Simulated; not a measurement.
# BH₄+ (triplet): PBE, r2SCAN, PBE0, B3LYP over a scan of the scale of all distances, cc-pVDZ

How well do these functionals follow the top wave-function level for BH₄+ (triplet) over a scan of the scale of all distances?

Method: cc-pVDZ, all electrons in the functionals; program: unnamed code, Gaussian basis.

To be run: PBE, r2SCAN, PBE0, B3LYP, at 0.872; 1.000; 1.140; 1.276; 1.499; 1.739; 2.030; 2.434.

20 further runs of the same task are left out: 2 for a known fault of the program, 1 for a mislabelled method, 13 that didn't finish, 4 set aside as unsound or not needed.

## Step 1: The geometry

The geometry derives from a PBE0/def2-TZVP stationary point (not a proven minimum). All distances are scaled together.

5 atoms, charge 1, spin multiplicity 3.

Atoms are counted from 1 here; the program's logs count them from 0.

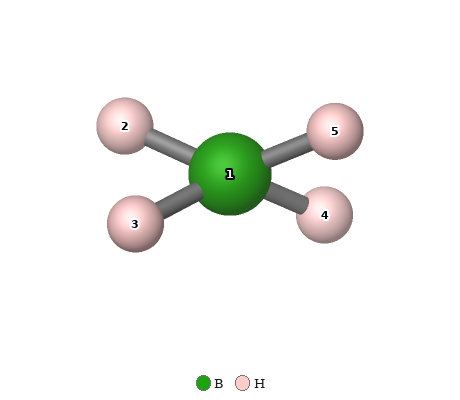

The structure; boron green, hydrogen pink; atoms are numbered from 1 in the order of the file.

As a file:

```
B     0.0000    0.0000    0.0000
H     0.4725    0.4863    1.0573
H    -0.4858   -0.4709    1.0582
H    -0.4719    0.4714   -1.0643
H     0.4852   -0.4868   -1.0513
```

No dispersion term is added. B3LYP takes the VWN-RPA correlation.

The geometry shown and the zero of energy belong to the point 1.000. The yardstick, FCI, and other wave-function levels (R restricted, U unrestricted, valence and pair active spaces) come from earlier runs.

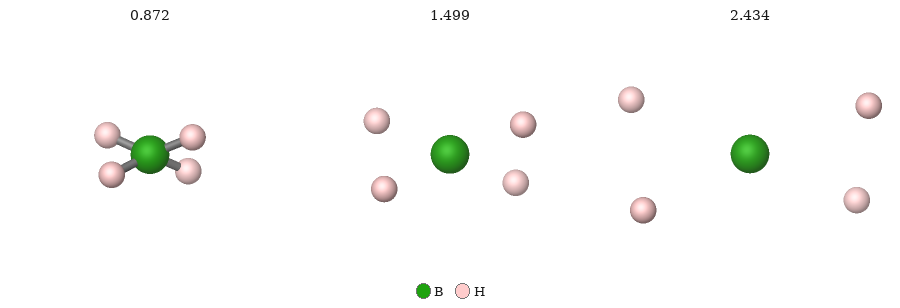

Three points of the scan; sticks are drawn by distance.

## Step 2: PBE, 0.872

Input file in.yaml:

```yaml
crystal:
  periodic: [false, false, false]
  atoms:
    - {symbol: B, position_ang: [0.000000, 0.000000, 0.000000]}
    - {symbol: H, position_ang: [0.411998, 0.424049, 0.921969]}
    - {symbol: H, position_ang: [-0.423609, -0.410611, 0.922790]}
    - {symbol: H, position_ang: [-0.411508, 0.411062, -0.928050]}
    - {symbol: H, position_ang: [0.423119, -0.424501, -0.916709]}
basis:
  gaussian: {orbitals: cc-pVDZ}
total_charge: 1
magnetization: {spin_polarized: true, initial_magnetization: 2}
hamiltonian: {xc: {name: PBE}}
output: {orbitals: {seedname: orbitals}}
```

On the command line:

```
> dft run in.yaml --threads 1 --pin off --events-out ev --progress --plain --max-ram 2393MiB
```

Log:

```text
Functional definition: PBE
  name "PBE"
  cite "Perdew, Burke & Ernzerhof, Phys. Rev. Lett. 77, 3865 (1996) doi:10.1103/PhysRevLett.77.3865"
  parent pbe
  parameter kappa = 0.804
  parameter beta = 0.06672455060314922
  exchange = pbe_x(kappa = kappa, mu = beta*pi^2/3)
  correlation = pbe_c(beta = beta)
386 factors; their error is unknown
mean field evaluation 1: about -721.7686 eV, gradient 1.8e1 eV
mean field evaluation 2: about -723.1306 eV, gradient 1.2e1 eV
mean field evaluation 4: about -724.0386 eV, gradient 6.4e-2 eV
mean field evaluation 8: about -724.0219 eV, gradient 1.2e-3 eV
mean field -724.02192902 eV, -26.6073151317 hartree, gradient 7.0e-6 eV, S^2 2.003246; 0 other end points of the search recorded, 0 dependent functions left out
reference -724.02195685 eV, -26.6073161544 hartree; 5, 3 occupied and 29, 31 virtual orbitals, 386 factors
Total energy: -724.02195685 eV, -26.6073161544 hartree
```

Run time: 0.39 s. Hardware: 1 thread of Arm Neoverse V2, shared host.

From the report: ⟨S²⟩ of the determinant 2.003 (pure triplet: 2.00).

## Step 3: PBE, 1.000

Input file in.yaml:

```yaml
crystal:
  periodic: [false, false, false]
  atoms:
    - {symbol: B, position_ang: [0.000000, 0.000000, 0.000000]}
    - {symbol: H, position_ang: [0.472475, 0.486295, 1.057304]}
    - {symbol: H, position_ang: [-0.485791, -0.470884, 1.058245]}
    - {symbol: H, position_ang: [-0.471913, 0.471402, -1.064277]}
    - {symbol: H, position_ang: [0.485229, -0.486813, -1.051272]}
basis:
  gaussian: {orbitals: cc-pVDZ}
total_charge: 1
magnetization: {spin_polarized: true, initial_magnetization: 2}
hamiltonian: {xc: {name: PBE}}
output: {orbitals: {seedname: orbitals}}
```

Same command.

Log (excerpt; [...] marks lines left out):

```text
Functional definition: PBE
  name "PBE"
  cite "Perdew, Burke & Ernzerhof, Phys. Rev. Lett. 77, 3865 (1996) doi:10.1103/PhysRevLett.77.3865"
  parent pbe
[...]
386 factors; their error is unknown
[...]
mean field -725.53414869 eV, -26.6628881798 hartree, gradient 1.7e-5 eV, S^2 2.003224; 0 other end points of the search recorded, 0 dependent functions left out
reference -725.53417718 eV, -26.6628892267 hartree; 5, 3 occupied and 29, 31 virtual orbitals, 386 factors
Total energy: -725.53417718 eV, -26.6628892267 hartree
```

Wall time 0.39 s (1 thread of Arm Neoverse V2, shared host).

From the report: ⟨S²⟩ of the determinant 2.003 (pure triplet: 2.00).

## Step 4: PBE, 1.140

Input file in.yaml:

```yaml
crystal:
  periodic: [false, false, false]
  atoms:
    - {symbol: B, position_ang: [0.000000, 0.000000, 0.000000]}
    - {symbol: H, position_ang: [0.538621, 0.554376, 1.205327]}
    - {symbol: H, position_ang: [-0.553801, -0.536808, 1.206400]}
    - {symbol: H, position_ang: [-0.537981, 0.537398, -1.213276]}
    - {symbol: H, position_ang: [0.553161, -0.554967, -1.198450]}
basis:
  gaussian: {orbitals: cc-pVDZ}
total_charge: 1
magnetization: {spin_polarized: true, initial_magnetization: 2}
hamiltonian: {xc: {name: PBE}}
output: {orbitals: {seedname: orbitals}}
```

The command is unchanged.

Log (excerpt; [...] marks lines left out):

```text
Functional definition: PBE
  name "PBE"
  cite "Perdew, Burke & Ernzerhof, Phys. Rev. Lett. 77, 3865 (1996) doi:10.1103/PhysRevLett.77.3865"
  parent pbe
[...]
386 factors; their error is unknown
[...]
mean field -724.90328665 eV, -26.6397044275 hartree, gradient 3.5e-5 eV, S^2 2.003222; 0 other end points of the search recorded, 0 dependent functions left out
reference -724.90331594 eV, -26.6397055035 hartree; 5, 3 occupied and 29, 31 virtual orbitals, 386 factors
Total energy: -724.90331594 eV, -26.6397055035 hartree
```

It took 0.39 s on 1 thread of Arm Neoverse V2, shared host.

From the report: ⟨S²⟩ of the determinant 2.003 (pure triplet: 2.00).

From 1.000: +0.631 eV.

## Step 5: PBE, 1.276

Input file in.yaml:

```yaml
crystal:
  periodic: [false, false, false]
  atoms:
    - {symbol: B, position_ang: [0.000000, 0.000000, 0.000000]}
    - {symbol: H, position_ang: [0.602878, 0.620513, 1.349120]}
    - {symbol: H, position_ang: [-0.619869, -0.600848, 1.350321]}
    - {symbol: H, position_ang: [-0.602161, 0.601509, -1.358018]}
    - {symbol: H, position_ang: [0.619152, -0.621174, -1.341423]}
basis:
  gaussian: {orbitals: cc-pVDZ}
total_charge: 1
magnetization: {spin_polarized: true, initial_magnetization: 2}
hamiltonian: {xc: {name: PBE}}
output: {orbitals: {seedname: orbitals}}
```

Launched as before.

Log (excerpt; [...] marks lines left out):

```text
Functional definition: PBE
  name "PBE"
  cite "Perdew, Burke & Ernzerhof, Phys. Rev. Lett. 77, 3865 (1996) doi:10.1103/PhysRevLett.77.3865"
  parent pbe
[...]
386 factors; their error is unknown
[...]
mean field -723.32512542 eV, -26.5817080718 hartree, gradient 1.2e-5 eV, S^2 2.004015; 0 other end points of the search recorded, 0 dependent functions left out
reference -723.32515551 eV, -26.5817091777 hartree; 5, 3 occupied and 29, 31 virtual orbitals, 386 factors
Total energy: -723.32515551 eV, -26.5817091777 hartree
```

Wall time 0.42 s (1 thread of Arm Neoverse V2, shared host).

From the report: ⟨S²⟩ of the determinant 2.004 (pure triplet: 2.00).

From 1.000: +2.209 eV.

## Step 6: PBE, 1.499

Input file in.yaml:

```yaml
crystal:
  periodic: [false, false, false]
  atoms:
    - {symbol: B, position_ang: [0.000000, 0.000000, 0.000000]}
    - {symbol: H, position_ang: [0.708240, 0.728956, 1.584899]}
    - {symbol: H, position_ang: [-0.728200, -0.705855, 1.586310]}
    - {symbol: H, position_ang: [-0.707397, 0.706631, -1.595351]}
    - {symbol: H, position_ang: [0.727358, -0.729733, -1.575857]}
basis:
  gaussian: {orbitals: cc-pVDZ}
total_charge: 1
magnetization: {spin_polarized: true, initial_magnetization: 2}
hamiltonian: {xc: {name: PBE}}
output: {orbitals: {seedname: orbitals}}
```

Launched as before.

Log (excerpt; [...] marks lines left out):

```text
Functional definition: PBE
  name "PBE"
  cite "Perdew, Burke & Ernzerhof, Phys. Rev. Lett. 77, 3865 (1996) doi:10.1103/PhysRevLett.77.3865"
  parent pbe
[...]
386 factors; their error is unknown
[...]
mean field -720.30885550 eV, -26.4708621968 hartree, gradient 5.5e-5 eV, S^2 2.014391; 0 other end points of the search recorded, 0 dependent functions left out
reference -720.30888607 eV, -26.4708633203 hartree; 5, 3 occupied and 29, 31 virtual orbitals, 386 factors
Total energy: -720.30888607 eV, -26.4708633203 hartree
```

Wall time 0.42 s (1 thread of Arm Neoverse V2, shared host).

From the report: ⟨S²⟩ of the determinant 2.014 (pure triplet: 2.00).

From 1.000: +5.225 eV.

## Step 7: PBE, 1.739

Input file in.yaml:

```yaml
crystal:
  periodic: [false, false, false]
  atoms:
    - {symbol: B, position_ang: [0.000000, 0.000000, 0.000000]}
    - {symbol: H, position_ang: [0.821634, 0.845667, 1.838652]}
    - {symbol: H, position_ang: [-0.844790, -0.818867, 1.840289]}
    - {symbol: H, position_ang: [-0.820656, 0.819768, -1.850778]}
    - {symbol: H, position_ang: [0.843813, -0.846568, -1.828163]}
basis:
  gaussian: {orbitals: cc-pVDZ}
total_charge: 1
magnetization: {spin_polarized: true, initial_magnetization: 2}
hamiltonian: {xc: {name: PBE}}
output: {orbitals: {seedname: orbitals}}
```

Same command.

Log (excerpt; [...] marks lines left out):

```text
Functional definition: PBE
  name "PBE"
  cite "Perdew, Burke & Ernzerhof, Phys. Rev. Lett. 77, 3865 (1996) doi:10.1103/PhysRevLett.77.3865"
  parent pbe
[...]
386 factors; their error is unknown
[...]
mean field -717.79066257 eV, -26.3783203135 hartree, gradient 6.0e-6 eV, S^2 2.629295; 8 other end points of the search recorded, 0 dependent functions left out
reference -717.79069666 eV, -26.3783215663 hartree; 5, 3 occupied and 29, 31 virtual orbitals, 386 factors
Total energy: -717.79069666 eV, -26.3783215663 hartree
```

Run time: 2 s. Hardware: 1 thread of Arm Neoverse V2, shared host.

From the report: ⟨S²⟩ of the determinant 2.629 (pure triplet: 2.00). The determinant is far from a pure spin state, so its energy mixes those of several spin states (harmless only where they are near-degenerate, as at dissociation).

From 1.000: +7.743 eV.

## Step 8: PBE, 2.030

Input file in.yaml:

```yaml
crystal:
  periodic: [false, false, false]
  atoms:
    - {symbol: B, position_ang: [0.000000, 0.000000, 0.000000]}
    - {symbol: H, position_ang: [0.959124, 0.987179, 2.146327]}
    - {symbol: H, position_ang: [-0.986155, -0.955894, 2.148238]}
    - {symbol: H, position_ang: [-0.957983, 0.956946, -2.160483]}
    - {symbol: H, position_ang: [0.985014, -0.988231, -2.134083]}
basis:
  gaussian: {orbitals: cc-pVDZ}
total_charge: 1
magnetization: {spin_polarized: true, initial_magnetization: 2}
hamiltonian: {xc: {name: PBE}}
output: {orbitals: {seedname: orbitals}}
```

Launched as before.

Log (excerpt; [...] marks lines left out):

```text
Functional definition: PBE
  name "PBE"
  cite "Perdew, Burke & Ernzerhof, Phys. Rev. Lett. 77, 3865 (1996) doi:10.1103/PhysRevLett.77.3865"
  parent pbe
[...]
386 factors; their error is unknown
[...]
mean field -716.87767613 eV, -26.3447686806 hartree, gradient 2.2e-5 eV, S^2 2.920597; 10 other end points of the search recorded, 0 dependent functions left out
reference -716.87771516 eV, -26.3447701150 hartree; 5, 3 occupied and 29, 31 virtual orbitals, 386 factors
Total energy: -716.87771516 eV, -26.3447701150 hartree
```

Run time: 3.4 s. Hardware: 1 thread of Arm Neoverse V2, shared host.

From the report: ⟨S²⟩ of the determinant 2.921 (pure triplet: 2.00). The determinant is far from a pure spin state, so its energy mixes those of several spin states (harmless only where they are near-degenerate, as at dissociation).

From 1.000: +8.656 eV.

## Step 9: PBE, 2.434

Input file in.yaml:

```yaml
crystal:
  periodic: [false, false, false]
  atoms:
    - {symbol: B, position_ang: [0.000000, 0.000000, 0.000000]}
    - {symbol: H, position_ang: [1.150004, 1.183642, 2.573478]}
    - {symbol: H, position_ang: [-1.182414, -1.146131, 2.575769]}
    - {symbol: H, position_ang: [-1.148636, 1.147392, -2.590451]}
    - {symbol: H, position_ang: [1.181047, -1.184903, -2.558797]}
basis:
  gaussian: {orbitals: cc-pVDZ}
total_charge: 1
magnetization: {spin_polarized: true, initial_magnetization: 2}
hamiltonian: {xc: {name: PBE}}
output: {orbitals: {seedname: orbitals}}
```

The command is unchanged.

Log (excerpt; [...] marks lines left out):

```text
Functional definition: PBE
  name "PBE"
  cite "Perdew, Burke & Ernzerhof, Phys. Rev. Lett. 77, 3865 (1996) doi:10.1103/PhysRevLett.77.3865"
  parent pbe
[...]
386 factors; their error is unknown
[...]
mean field -716.28622700 eV, -26.3230333258 hartree, gradient 7.4e-5 eV, S^2 2.973996; 16 other end points of the search recorded, 0 dependent functions left out
reference -716.28627512 eV, -26.3230350943 hartree; 5, 3 occupied and 29, 31 virtual orbitals, 386 factors
Total energy: -716.28627512 eV, -26.3230350943 hartree
```

Run time: 4.5 s. Hardware: 1 thread of Arm Neoverse V2, shared host.

From the report: ⟨S²⟩ of the determinant 2.974 (pure triplet: 2.00). The determinant is far from a pure spin state, so its energy mixes those of several spin states (harmless only where they are near-degenerate, as at dissociation).

From 1.000: +9.248 eV.

## Step 10: r2SCAN, 0.872

Input file in.yaml:

```yaml
crystal:
  periodic: [false, false, false]
  atoms:
    - {symbol: B, position_ang: [0.000000, 0.000000, 0.000000]}
    - {symbol: H, position_ang: [0.411998, 0.424049, 0.921969]}
    - {symbol: H, position_ang: [-0.423609, -0.410611, 0.922790]}
    - {symbol: H, position_ang: [-0.411508, 0.411062, -0.928050]}
    - {symbol: H, position_ang: [0.423119, -0.424501, -0.916709]}
basis:
  gaussian: {orbitals: cc-pVDZ}
total_charge: 1
magnetization: {spin_polarized: true, initial_magnetization: 2}
hamiltonian: {xc: {name: r2SCAN}}
```

Same command.

Log (excerpt; [...] marks lines left out):

```text
Functional definition: r2SCAN
  name "r2SCAN"
  cite "Furness, Kaplan, Ning, Perdew & Sun, J. Phys. Chem. Lett. 11, 8208 (2020) doi:10.1021/acs.jpclett.0c02405"
  cite "Furness, Kaplan, Ning, Perdew & Sun, J. Phys. Chem. Lett. 11, 9248 (2020) doi:10.1021/acs.jpclett.0c03077"
  parent r2scan
[...]
386 factors; their error is unknown
[...]
mean field -725.02189123 eV, -26.6440630652 hartree, gradient 2.4e-5 eV, S^2 2.006048; 0 other end points of the search recorded, 0 dependent functions left out
reference -725.02190054 eV, -26.6440634073 hartree; 5, 3 occupied and 29, 31 virtual orbitals, 386 factors
Total energy: -725.02190054 eV, -26.6440634073 hartree
```

It took 0.87 s on 1 thread of Arm Neoverse V2, shared host.

From the report: ⟨S²⟩ of the determinant 2.006 (pure triplet: 2.00).

## Step 11: r2SCAN, 1.000

Input file in.yaml:

```yaml
crystal:
  periodic: [false, false, false]
  atoms:
    - {symbol: B, position_ang: [0.000000, 0.000000, 0.000000]}
    - {symbol: H, position_ang: [0.472475, 0.486295, 1.057304]}
    - {symbol: H, position_ang: [-0.485791, -0.470884, 1.058245]}
    - {symbol: H, position_ang: [-0.471913, 0.471402, -1.064277]}
    - {symbol: H, position_ang: [0.485229, -0.486813, -1.051272]}
basis:
  gaussian: {orbitals: cc-pVDZ}
total_charge: 1
magnetization: {spin_polarized: true, initial_magnetization: 2}
hamiltonian: {xc: {name: r2SCAN}}
```

Same command.

Log (excerpt; [...] marks lines left out):

```text
Functional definition: r2SCAN
  name "r2SCAN"
  cite "Furness, Kaplan, Ning, Perdew & Sun, J. Phys. Chem. Lett. 11, 8208 (2020) doi:10.1021/acs.jpclett.0c02405"
  cite "Furness, Kaplan, Ning, Perdew & Sun, J. Phys. Chem. Lett. 11, 9248 (2020) doi:10.1021/acs.jpclett.0c03077"
  parent r2scan
[...]
386 factors; their error is unknown
[...]
mean field -726.41410361 eV, -26.6952259266 hartree, gradient 4.4e-5 eV, S^2 2.006365; 0 other end points of the search recorded, 0 dependent functions left out
reference -726.41411291 eV, -26.6952262681 hartree; 5, 3 occupied and 29, 31 virtual orbitals, 386 factors
Total energy: -726.41411291 eV, -26.6952262681 hartree
```

Wall time 0.84 s (1 thread of Arm Neoverse V2, shared host).

From the report: ⟨S²⟩ of the determinant 2.006 (pure triplet: 2.00).

## Step 12: r2SCAN, 1.140

Input file in.yaml:

```yaml
crystal:
  periodic: [false, false, false]
  atoms:
    - {symbol: B, position_ang: [0.000000, 0.000000, 0.000000]}
    - {symbol: H, position_ang: [0.538621, 0.554376, 1.205327]}
    - {symbol: H, position_ang: [-0.553801, -0.536808, 1.206400]}
    - {symbol: H, position_ang: [-0.537981, 0.537398, -1.213276]}
    - {symbol: H, position_ang: [0.553161, -0.554967, -1.198450]}
basis:
  gaussian: {orbitals: cc-pVDZ}
total_charge: 1
magnetization: {spin_polarized: true, initial_magnetization: 2}
hamiltonian: {xc: {name: r2SCAN}}
output: {forces: true}
```

Same command.

Log:

```text
Functional definition: r2SCAN
  name "r2SCAN"
  cite "Furness, Kaplan, Ning, Perdew & Sun, J. Phys. Chem. Lett. 11, 8208 (2020) doi:10.1021/acs.jpclett.0c02405"
  cite "Furness, Kaplan, Ning, Perdew & Sun, J. Phys. Chem. Lett. 11, 9248 (2020) doi:10.1021/acs.jpclett.0c03077"
  parent r2scan
  parameter k0 = 0.174
  parameter k1 = 0.065
  parameter a1 = 4.9479
  exchange = r2scan_x(k0 = k0, k1 = k1, a1 = a1)
  correlation = r2scan_c
386 factors; their error is unknown
mean field evaluation 1: about -724.1981 eV, gradient 1.4e1 eV
mean field evaluation 2: about -724.4596 eV, gradient 1.2e1 eV
mean field evaluation 4: about -725.6854 eV, gradient 7.9e-2 eV
mean field evaluation 8: about -725.6614 eV, gradient 1.3e-3 eV
mean field -725.66138271 eV, -26.6675639437 hartree, gradient 2.7e-5 eV, S^2 2.006841; 0 other end points of the search recorded, 0 dependent functions left out
the calculation of the forces begins
reference -725.66139223 eV, -26.6675642936 hartree; 5, 3 occupied and 29, 31 virtual orbitals, 386 factors
Total energy: -725.66139223 eV, -26.6675642936 hartree
Atom 0 at     0.000000     0.000000     0.000000 Å, force    -0.000000     0.000000     0.000003 eV/Å
Atom 1 at     0.538621     0.554376     1.205327 Å, force    -0.660428    -0.683670    -1.766986 eV/Å
Atom 2 at    -0.553801    -0.536808     1.206400 Å, force     0.682680     0.657916    -1.768305 eV/Å
Atom 3 at    -0.537981     0.537398    -1.213276 Å, force     0.659642    -0.658643     1.776758 eV/Å
Atom 4 at     0.553161    -0.554967    -1.198450 Å, force    -0.681894     0.684397     1.758531 eV/Å
Dipole moment:    -0.000000     0.000000     0.000001 e Å
```

It took 0.96 s on 1 thread of Arm Neoverse V2, shared host.

From the report: ⟨S²⟩ of the determinant 2.007 (pure triplet: 2.00).

From 1.000: +0.753 eV.

## Step 13: r2SCAN, 1.276

Input file in.yaml:

```yaml
crystal:
  periodic: [false, false, false]
  atoms:
    - {symbol: B, position_ang: [0.000000, 0.000000, 0.000000]}
    - {symbol: H, position_ang: [0.602878, 0.620513, 1.349120]}
    - {symbol: H, position_ang: [-0.619869, -0.600848, 1.350321]}
    - {symbol: H, position_ang: [-0.602161, 0.601509, -1.358018]}
    - {symbol: H, position_ang: [0.619152, -0.621174, -1.341423]}
basis:
  gaussian: {orbitals: cc-pVDZ}
total_charge: 1
magnetization: {spin_polarized: true, initial_magnetization: 2}
hamiltonian: {xc: {name: r2SCAN}}
output: {forces: true}
```

Same command.

Log:

```text
Functional definition: r2SCAN
  name "r2SCAN"
  cite "Furness, Kaplan, Ning, Perdew & Sun, J. Phys. Chem. Lett. 11, 8208 (2020) doi:10.1021/acs.jpclett.0c02405"
  cite "Furness, Kaplan, Ning, Perdew & Sun, J. Phys. Chem. Lett. 11, 9248 (2020) doi:10.1021/acs.jpclett.0c03077"
  parent r2scan
  parameter k0 = 0.174
  parameter k1 = 0.065
  parameter a1 = 4.9479
  exchange = r2scan_x(k0 = k0, k1 = k1, a1 = a1)
  correlation = r2scan_c
386 factors; their error is unknown
mean field evaluation 1: about -722.5191 eV, gradient 1.3e1 eV
mean field evaluation 2: about -721.9682 eV, gradient 1.5e1 eV
mean field evaluation 4: about -724.0070 eV, gradient 1.5e-1 eV
mean field evaluation 8: about -723.9833 eV, gradient 2.4e-2 eV
mean field evaluation 16: about -723.9833 eV, gradient 2.0e-5 eV
mean field -723.98327073 eV, -26.6058944657 hartree, gradient 2.0e-5 eV, S^2 2.008966; 0 other end points of the search recorded, 0 dependent functions left out
the calculation of the forces begins
reference -723.98328061 eV, -26.6058948287 hartree; 5, 3 occupied and 29, 31 virtual orbitals, 386 factors
Total energy: -723.98328061 eV, -26.6058948287 hartree
Atom 0 at     0.000000     0.000000     0.000000 Å, force    -0.000000     0.000000     0.000000 eV/Å
Atom 1 at     0.602878     0.620513     1.349120 Å, force    -0.893896    -0.926121    -2.448105 eV/Å
Atom 2 at    -0.619869    -0.600848     1.350321 Å, force     0.924726     0.890439    -2.449891 eV/Å
Atom 3 at    -0.602161     0.601509    -1.358018 Å, force     0.892829    -0.891422     2.461339 eV/Å
Atom 4 at     0.619152    -0.621174    -1.341423 Å, force    -0.923658     0.927103     2.436657 eV/Å
Dipole moment:     0.000000    -0.000000    -0.000001 e Å
```

Run time: 1.1 s. Hardware: 1 thread of Arm Neoverse V2, shared host.

From the report: ⟨S²⟩ of the determinant 2.009 (pure triplet: 2.00).

From 1.000: +2.431 eV.

[end of part 1 of 3]
